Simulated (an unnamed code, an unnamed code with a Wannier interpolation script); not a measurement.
# GeS (Pnma): what limits a Wannier interpolation of GW

Aim: vary the Wannier model and the GW settings for GeS (Pnma) and see what the interpolated bands lose.

Method: maximally localised Wannier functions, PBEsol, plane waves, PAW, in the unnamed code.

### Step 1. The structure

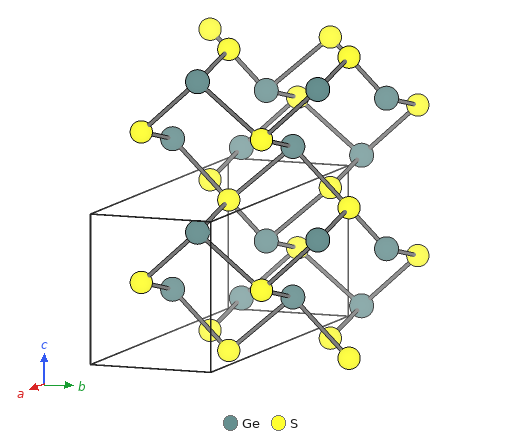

The starting structure, seen slightly off an axis (germanium teal, sulfur yellow). 1×2×2 cells are drawn. Some periodic images of atoms are drawn too.

The cell and positions come from the Crystallography Open Database and are kept as given unless a step says otherwise. The default PAW set here is soft_2. Its files were made with PBE.

### Step 2. Wannier model on 4×8×8

Localised functions give a small Hamiltonian that interpolates between mesh points at no cost.

File input.yaml:

```yaml
crystal:
  lattice:
    - [10.481, 0.0, 0.0]
    - [0.0, 3.646, 0.0]
    - [0.0, 0.0, 4.299]
  atoms:
    - { symbol: Ge, position: [0.1221, 0.25, 0.1277] }
    - { symbol: Ge, position: [0.3779, 0.75, 0.6277] }
    - { symbol: Ge, position: [0.6221, 0.25, 0.3723] }
    - { symbol: Ge, position: [0.8779, 0.75, 0.8723] }
    - { symbol: S, position: [0.8495, 0.25, 0.5023] }
    - { symbol: S, position: [0.6505, 0.75, 0.0023] }
    - { symbol: S, position: [0.3495, 0.25, 0.9977] }
    - { symbol: S, position: [0.1505, 0.75, 0.4977] }
kpoints:
  mp_grid: { grid: [2, 4, 4] }
hamiltonian:
  xc: pbesol
scf:
  occupations: { method: fixed }
  n_extra_bands: 87
output:
  wannier:
    kmesh: [4, 8, 8]
    projections:
      - { species: Ge, l: s, shell: 4 }
      - { species: Ge, l: p, shell: 4 }
      - { species: S, l: p, shell: 3 }
    minimise: true
    write_hr: true
    seedname: w
    conv_tol: 1.0e-07
    max_iter: 4000
    disentanglement:
      window: [-1.62, 15.75]
      frozen_window: [-1.62, 11.22]
      conv_tol: 1.0e-08
```

On the command line:

```console
dft run input.yaml --threads 3 --pin off --max-ram 92160MiB --backend cuda --events-out ev --progress --plain --runs-dir out --devices 1 --max-vram 13GiB
```

Numbers of over 12 decimals in the logs are rounded to 6 here.

Log:

```text
scf.n_extra_bands = 87 over 40 filled bands (N_el = 80.0): the run solves 127 bands
GPUs: using 1 of 1 available (devices: 1).
Engine: dft, x86_64-unknown-linux-gnu
Pseudopotentials: kind: paw
Pseudopotential: Ge, paw, valence charge 14, recommended cutoff 420 eV (normal), Ge.paw
Pseudopotential: S, paw, valence charge 6, recommended cutoff 420 eV (normal), S.paw
Functional definition: PBEsol
  exchange = pbesol_x
  correlation = pbesol_c
device memory: the entry about to start is reckoned to put 4.6 GiB on a device that reports 51.2 GiB free (of which the cap on the GPU budget leaves the run 13.0 GiB)
GPU FFT provider: cuFFT
GPU libraries: cuBLAS 13.8.2, cuFFT 12.4.0, cuSOLVER 12.3.4
Crystal: 8 atoms, lattice volume = 164.281 Å³
Basis set: ecut = 420 eV, 3225 PW (Γ)
Bands: 127, of which v1, the nominal top of the filled ones, is band 40 counted from 1 (39 counted from 0)
Symmetry: 8 space group operations
Space group: Pnma (ITA 62), of the structure as read, at distance tolerance 5.5e-5 Å
k-points: 18 of 32
Non-local potential: Ge, projectors of the file, l = 0: 2, l = 1: 2, l = 2: 3, l = 3: 1
Non-local potential: S, projectors of the file, l = 0: 2, l = 1: 2, l = 2: 2
PAW form: soft (Blöchl's): semilocal exchange-correlation on the pseudo side does not see the compensation charge
PAW frozen core: Ge, regenerated for the run's functional, and the local potential with it (the file was generated under x = pbe(κ = 0.804, μ = 0.219515), c = pbe(β = 0.066725))
PAW frozen core: S, regenerated for the run's functional, and the local potential with it (the file was generated under x = pbe(κ = 0.804, μ = 0.219515), c = pbe(β = 0.066725))
PAW one-centre angular grid: Ge, 590 points (default); XC on 64 Gauss nodes
PAW one-centre angular grid: S, 110 points (default); XC on 64 Gauss nodes
Initial density: superposition of atomic densities (neutral atoms: chi_scale 0, normalization atom), corrected by the library's trained network
Initial wavefunctions: pseudopotential atomic-orbital guess
GPU buffer pool allocated for 54000 grid points (all kernels)
GPU transforms: local potential and band sums: pruned to the plane-wave sphere, on 72×25×30
Functional: x = pbesol(κ = 0.804, μ = 0.123457), c = pbesol(β = 0.046)
SCF iter   1: F=—  HF=-20556.003658 eV  |F-HF|=—  |Δ(HF+E_count)|=         —  Δρ=5.27e-3  dr2=8.50e-2  ethr=1.77e-3  ⟨swp⟩=4.2  Hψ=7800  notcnv=0  defer=1479
preconditioner: auto → Resta (q_TF=auto, 2.420 Å⁻¹)  ε∞=1.6  [insulator: Δε(μ)=0.976 eV  Ē_g=32.641 eV  n_scr=44 (ndim 8)  ℏωp=25.9 eV  f_vac=0.000  ε∞_Penn≈1.6]
SCF iter   2: F=—  HF=-20555.978324 eV  |F-HF|=—  |Δ(HF+E_count)|=   2.53e-2  Δρ=1.47e-3  dr2=3.92e-3  ethr=1.06e-4  ⟨swp⟩=2.0  Hψ=2688  notcnv=0  defer=1524
SCF iter   3: F=—  HF=-20555.977876 eV  |F-HF|=—  |Δ(HF+E_count)|=   4.48e-4  Δρ=7.06e-4  dr2=6.39e-4  ethr=4.90e-6  ⟨swp⟩=3.0  Hψ=1590  notcnv=0  defer=1524
SCF iter   4: F=—  HF=-20555.977990 eV  |F-HF|=—  |Δ(HF+E_count)|=   1.14e-4  Δρ=3.07e-4  dr2=1.40e-4  ethr=7.98e-7  ⟨swp⟩=2.1  Hψ=1563  notcnv=0  defer=1447
SCF iter   5: F=—  HF=-20555.977905 eV  |F-HF|=—  |Δ(HF+E_count)|=   8.51e-5  Δρ=6.02e-5  dr2=5.57e-6  ethr=1.75e-7  ⟨swp⟩=2.8  Hψ=1604  notcnv=0  defer=1447
SCF iter   6: F=—  HF=-20555.978002 eV  |F-HF|=—  |Δ(HF+E_count)|=   9.73e-5  Δρ=9.33e-6  dr2=1.53e-7  ethr=6.96e-9  ⟨swp⟩=2.0  Hψ=1095  notcnv=0  defer=1447
SCF iter   7: F=-20555.978002 eV  HF=-20555.978002 eV  |F-HF|=6.41e-9  |Δ(HF+E_count)|=   1.97e-8  Δρ=3.20e-6  dr2=1.22e-8  ethr=1.25e-10  ⟨swp⟩=11.3  Hψ=15804  notcnv=0
SCF 1 converged in 7 iterations: F = -20555.978002 eV  dr2 = 1.22e-8
[...]
device memory: the entry about to start is reckoned to put 5.5 GiB (of the 5.7 GiB reckoned in all, the device holds 0.2 GiB already) on a device that reports 56.3 GiB free (of which the cap on the GPU budget leaves the run 12.9 GiB)
NSCF: frozen V_eff on 18 k-points
[...]
device memory: the entry about to start is reckoned to put 4.7 GiB on a device that reports 56.5 GiB free (of which the cap on the GPU budget leaves the run 13.0 GiB)
NSCF: frozen V_eff on 79 k-points
the Wannier pass solved 79 of the 256 points of its mesh, and has the states at the others by symmetry: states obtained by the crystal's operations at points that were solved too leave a residual of 4.03e-13 eV (read by the count's bands and the next), within 1.11e-5 eV
SCF converged after 7 iterations
Free energy (F): -20555.978002 eV
Harris-Foulkes:  -20555.978002 eV  (|F-HF|=6.41e-9)
Internal energy: -20555.978002 eV  (E = F + TS)
E sigma→0 (E₀):  -20555.978002 eV
Fermi energy:    7.464670 eV
--- Per-component energies (eV) ---
  E_band       = -607.617835
  E_kinetic    = 863.462599
  E_local      = -10264.465375  (includes V_loc(G=0)·N_el)
  E_nonlocal   = 1779.449958
  E_hartree    = 4428.943809
  E_xc         = -682.687119
  E_vxc        = -605.473116  (∫ρ·V_xc dr)
  E_paw        = -10234.526202  (= ΣΔE_a)
  E_vpaw       = -1238.477194  (= ΣTr[D̂ρ^β])
  E_aug_tail   = 0.001323  (compensation charges beyond the density's cutoff)
  E_ewald      = -6450.076537
  E_core_change = 3.919542  (= ΣΔE_core)
  E_smearing   = -0.000000  (= −TS)
  E_closure    = -0.000000  (closes the sum)
  Σ components = -20555.978002   (vs F -20555.978002, Δ=0.00e0)
--- Band table (eV; the first three rows and the last of 18) ---
  k-point 0: bands = [... 36 lower, 5.8114, 6.6050, 6.6167, 7.4647, 8.5156, 9.9485, 10.1459, 10.4497, ... 83 higher]
  k-point 1: bands = [... 36 lower, 5.8281, 6.4198, 7.2049, 7.3813, 8.9124, 9.2812, 9.8556, 10.1859, ... 83 higher]
  k-point 2: bands = [... 36 lower, 6.4866, 6.4866, 7.2642, 7.2642, 9.1278, 9.1278, 10.0155, 10.0155, ... 83 higher]
  k-point 17: bands = [... 36 lower, 6.0223, 6.0223, 6.0223, 6.0223, 10.2277, 10.2277, 10.2277, 10.2277, ... 83 higher]
Wannier search: line search 1 of at most 4000: gauge-dependent spread (as the search counts it) 13.6332301 Å², largest recent change 2.4e0 Å² and fall left 1.3e-2 Å² against conv_tol 1.0e-7 Å², 0 stops escaped
```

It took 19 s on 1 × NVIDIA H100 80GB HBM3 (shared by 6 runs) with 3 threads of AMD EPYC 7R13 (Zen 3), shared host; peak memory 1.4 GiB; 27 s of CPU time.

The column dr2 measures how far the density is from self-consistency, as an energy; F and HF (Harris–Foulkes) agree once it is small.

This step gave:

- gauge-invariant spread: 59.03 Å²
- diagonal spread: 0.2792 Å²
- off-diagonal spread: 7.082 Å²
- total spread: 66.39 Å²
- least projectability: 0.2718
- localisation steps: 33
- disentanglement steps: 86
- r.m.s. interpolation error: 0.002557 eV
- r.m.s. error near the gap: 0.003160 eV

Near the gap the model misses directly solved bands by 3.2 meV r.m.s. and by 35 meV at most in the window tested. This tests the starting bands, not the corrections carried with them.

### Step 3. Wannier model on 2×4×4

input.yaml: that of step 2 with these lines changed.

```diff
@@ -23,3 +23,3 @@
   wannier:
-    kmesh: [4, 8, 8]
+    kmesh: [2, 4, 4]
     projections:
```

Log:

```text
[...]
GPUs: using 1 of 1 available (devices: 1).
[...]
GPU FFT provider: cuFFT
GPU libraries: cuBLAS 13.8.2, cuFFT 12.4.0, cuSOLVER 12.3.4
Crystal: 8 atoms, lattice volume = 164.281 Å³
Basis set: ecut = 420 eV, 3225 PW (Γ)
Bands: 127, of which v1, the nominal top of the filled ones, is band 40 counted from 1 (39 counted from 0)
Symmetry: 8 space group operations
[...]
k-points: 18 of 32
[...]
GPU buffer pool allocated for 54000 grid points (all kernels)
[...]
SCF iter   1: F=—  HF=-20556.003658 eV  |F-HF|=—  |Δ(HF+E_count)|=         —  Δρ=5.27e-3  dr2=8.50e-2  ethr=1.77e-3  ⟨swp⟩=4.2  Hψ=7800  notcnv=0  defer=1479
[...]
SCF iter   7: F=-20555.978002 eV  HF=-20555.978002 eV  |F-HF|=6.41e-9  |Δ(HF+E_count)|=   1.97e-8  Δρ=3.20e-6  dr2=1.22e-8  ethr=1.25e-10  ⟨swp⟩=11.3  Hψ=15804  notcnv=0
SCF 1 converged in 7 iterations: F = -20555.978002 eV  dr2 = 1.22e-8
[...]
NSCF: frozen V_eff on 18 k-points
[...]
SCF converged after 7 iterations
Free energy (F): -20555.978002 eV
[...]
Internal energy: -20555.978002 eV  (E = F + TS)
E sigma→0 (E₀):  -20555.978002 eV
Fermi energy:    7.464670 eV
[...]
--- Band table (eV; the first three rows and the last of 18) ---
  k-point 0: bands = [... 36 lower, 5.8114, 6.6050, 6.6167, 7.4647, 8.5156, 9.9485, 10.1459, 10.4497, ... 83 higher]
  k-point 1: bands = [... 36 lower, 5.8281, 6.4198, 7.2049, 7.3813, 8.9124, 9.2812, 9.8556, 10.1859, ... 83 higher]
  k-point 2: bands = [... 36 lower, 6.4866, 6.4866, 7.2642, 7.2642, 9.1278, 9.1278, 10.0155, 10.0155, ... 83 higher]
  k-point 17: bands = [... 36 lower, 6.0223, 6.0223, 6.0223, 6.0223, 10.2277, 10.2277, 10.2277, 10.2277, ... 83 higher]
[...]
```

The job ended after 15 s (1 × NVIDIA H100 80GB HBM3 (shared by 6 runs) with 3 threads; peak memory 1 GiB).

This step gave:

* gauge-invariant spread: 51.23 Å²
* diagonal spread: 0.2334 Å²
* off-diagonal spread: 7.731 Å²
* total spread: 59.19 Å²
* least projectability: 0.2792
* localisation steps: 32
* disentanglement steps: 35
* r.m.s. interpolation error: 0.02314 eV
* r.m.s. error near the gap: 0.02607 eV

Near the gap the model misses directly solved bands by 26.1 meV r.m.s. and by 266 meV at most in the window tested. This tests the starting bands, not the corrections carried with them.

Frozen up to 3.75 eV; above it the model need not follow the bands. The electronic bands at the labelled points (eV, zero at the valence-band top; v1 is the highest filled band, c1 the lowest empty one):

| point | v4 | v3 | v2 | v1 | c1 | c2 | c3 | c4 |
| --- | --- | --- | --- | --- | --- | --- | --- | --- |
| Γ | -1.66 | -0.86 | -0.85 | 0.00 | 1.05 | 2.48 | 2.68 | 2.98 |
| X | -1.90 | -1.90 | -0.37 | -0.37 | 2.31 | 2.31 | 2.56 | 2.56 |
| S | -1.51 | -1.51 | -1.51 | -1.51 | 1.76 | 1.76 | 1.76 | 1.76 |
| Y | -1.46 | -1.46 | -1.13 | -1.13 | 1.47 | 1.47 | 1.52 | 1.52 |
| Γ | -1.66 | -0.86 | -0.85 | 0.00 | 1.05 | 2.48 | 2.68 | 2.98 |
| Z | -0.98 | -0.98 | -0.20 | -0.20 | 1.66 | 1.66 | 2.55 | 2.55 |
| U | -0.74 | -0.74 | -0.23 | -0.23 | 1.64 | 1.64 | 2.39 | 2.39 |
| R | -1.45 | -1.45 | -1.45 | -1.45 | 2.76 | 2.76 | 2.76 | 2.76 |
| T | -2.20 | -2.20 | -1.40 | -1.40 | 3.09 | 3.09 | 3.28 | 3.28 |
| Z | -0.98 | -0.98 | -0.20 | -0.20 | 1.66 | 1.66 | 2.55 | 2.55 |
| jump to X | -1.90 | -1.90 | -0.37 | -0.37 | 2.31 | 2.31 | 2.56 | 2.56 |
| U | -0.74 | -0.74 | -0.23 | -0.23 | 1.64 | 1.64 | 2.39 | 2.39 |
| jump to Y | -1.46 | -1.46 | -1.13 | -1.13 | 1.47 | 1.47 | 1.52 | 1.52 |
| T | -2.20 | -2.20 | -1.40 | -1.40 | 3.09 | 3.09 | 3.28 | 3.28 |
| jump to S | -1.51 | -1.51 | -1.51 | -1.51 | 1.76 | 1.76 | 1.76 | 1.76 |
| R | -1.45 | -1.45 | -1.45 | -1.45 | 2.76 | 2.76 | 2.76 | 2.76 |

The same for Kohn-Sham, solved directly:

| point | v4 | v3 | v2 | v1 | c1 | c2 | c3 | c4 |
| --- | --- | --- | --- | --- | --- | --- | --- | --- |
| Γ | -1.66 | -0.86 | -0.85 | 0.00 | 1.05 | 2.48 | 2.68 | 2.98 |
| X | -1.90 | -1.90 | -0.37 | -0.37 | 2.31 | 2.31 | 2.56 | 2.56 |
| S | -1.51 | -1.51 | -1.51 | -1.51 | 1.76 | 1.76 | 1.76 | 1.76 |
| Y | -1.46 | -1.46 | -1.13 | -1.13 | 1.47 | 1.47 | 1.52 | 1.52 |
| Γ | -1.66 | -0.86 | -0.85 | 0.00 | 1.05 | 2.48 | 2.68 | 2.98 |
| Z | -0.98 | -0.98 | -0.20 | -0.20 | 1.66 | 1.66 | 2.55 | 2.55 |
| U | -0.74 | -0.74 | -0.23 | -0.23 | 1.64 | 1.64 | 2.39 | 2.39 |
| R | -1.45 | -1.45 | -1.45 | -1.45 | 2.76 | 2.76 | 2.76 | 2.76 |
| T | -2.20 | -2.20 | -1.40 | -1.40 | 3.09 | 3.09 | 3.28 | 3.28 |
| Z | -0.98 | -0.98 | -0.20 | -0.20 | 1.66 | 1.66 | 2.55 | 2.55 |
| X | -1.90 | -1.90 | -0.37 | -0.37 | 2.31 | 2.31 | 2.56 | 2.56 |
| U | -0.74 | -0.74 | -0.23 | -0.23 | 1.64 | 1.64 | 2.39 | 2.39 |
| Y | -1.46 | -1.46 | -1.13 | -1.13 | 1.47 | 1.47 | 1.52 | 1.52 |
| T | -2.20 | -2.20 | -1.40 | -1.40 | 3.09 | 3.09 | 3.28 | 3.28 |

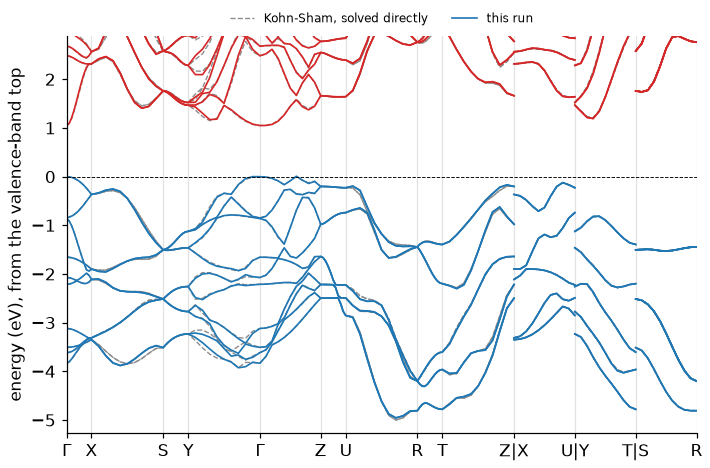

Electronic bands along the path; lines of filled and empty bands in two colours; dashed: Kohn-Sham, solved directly.

[end of part 1 of 2]

[Paths, hosts, dates, memory and timing lines, banners, echoed tables and standing remarks are left out of the program output.]

[Logs are printed without paths, hosts, clocks, repeated set-up lines and the standing remarks that a program may print on its own settings, such as how far it seeks lower states.]

[Runs of the session that timed out or met a known fault of the program may be left out.]

[Hosts, paths, dates, database ids (printed as entryN), source tags and the programs' standing remarks are cut or masked in the printed files.]
